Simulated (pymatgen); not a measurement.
# Replacing N by As in SbNS₂Cl₆: what the powder lines tell

SbNS₂Cl₆, orthorhombic, space group Immm (No. 71), a = 7.070 Å, b = 7.976 Å and c = 9.299 Å. Kinematic patterns for Co Kα radiation (1.7903 Å), with 10 %, 30 % and 50 % of the N atoms replaced at random by As. Each pattern is scaled to its strongest line.

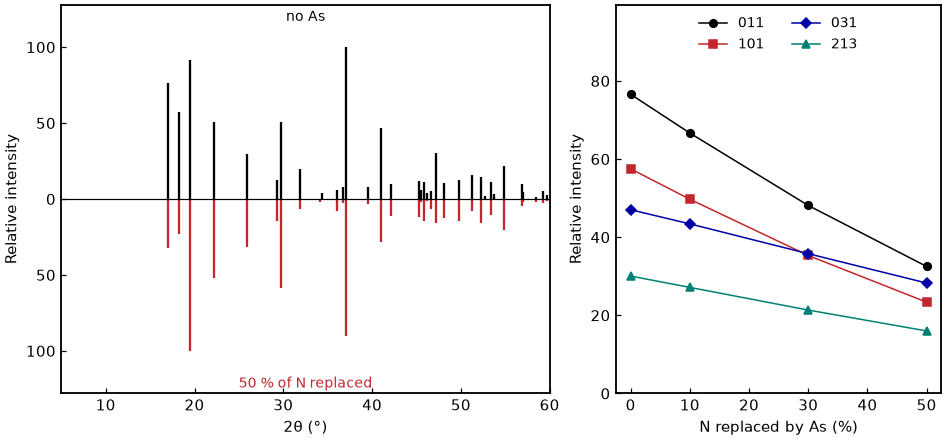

(011) at 17.00° changes most, from 77 % of the strongest line to 32 %. As has 33 electrons, N 7, so the site scatters X-rays more strongly, and lines in which it adds to or cancels the other atoms grow or fade. The cell was kept fixed, so the lines stay where they are; in a real solid solution the lattice constants would change too and shift them.

Unless a measurement is named, the values are calculated.

What the underlying runs cost (pymatgen, X-ray powder pattern, SbS2NCl6): 4 runs, 1.5 to 1.6 s each, on 1 thread of Arm Neoverse V1, shared host.
